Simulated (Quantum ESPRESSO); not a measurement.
# Which axis? Three views of I₂

I₂, orthorhombic, space group Cmce (No. 64); a = 7.132 Å, b = 4.321 Å and c = 9.543 Å. This is the relaxed structure, by LDA in Quantum ESPRESSO.

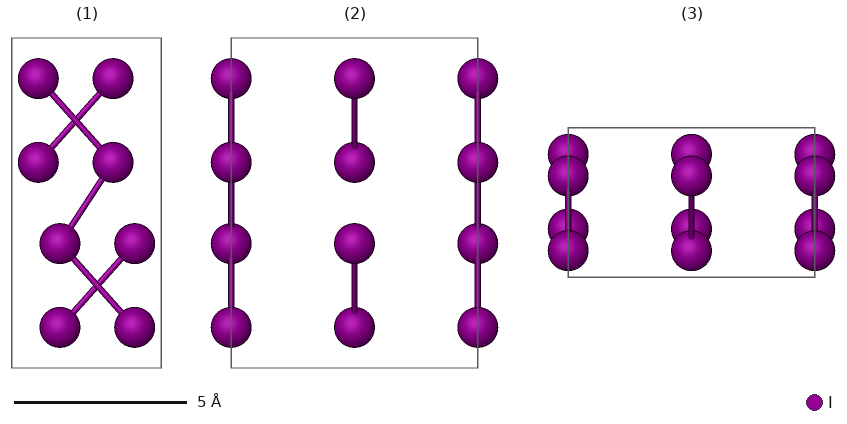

**Panel (1) looks down which axis?** Down a: its outline is spanned by b and c (4.32 by 9.54 Å), which the scale bar confirms.

**Panel (2) looks down which axis?** Down b: its outline is spanned by a and c (7.13 by 9.54 Å), which the scale bar confirms.

**Panel (3) looks down which axis?** Down c: its outline is spanned by a and b (7.13 by 4.32 Å), which the scale bar confirms.

Atoms that lie behind one another merge in such a view: the 12 balls drawn show at 8 places down a, 12 places down b and 12 places down c.

Run time: 5.5 min on 4 MPI ranks of Intel Xeon Platinum 8488C (Sapphire Rapids), shared host (Quantum ESPRESSO's pw.x, cell relaxation, LDA, I, 4 atoms, k-mesh 6×6×4, cutoff 612.3 eV).

[This study's Quantum ESPRESSO runs used version 7.5.]
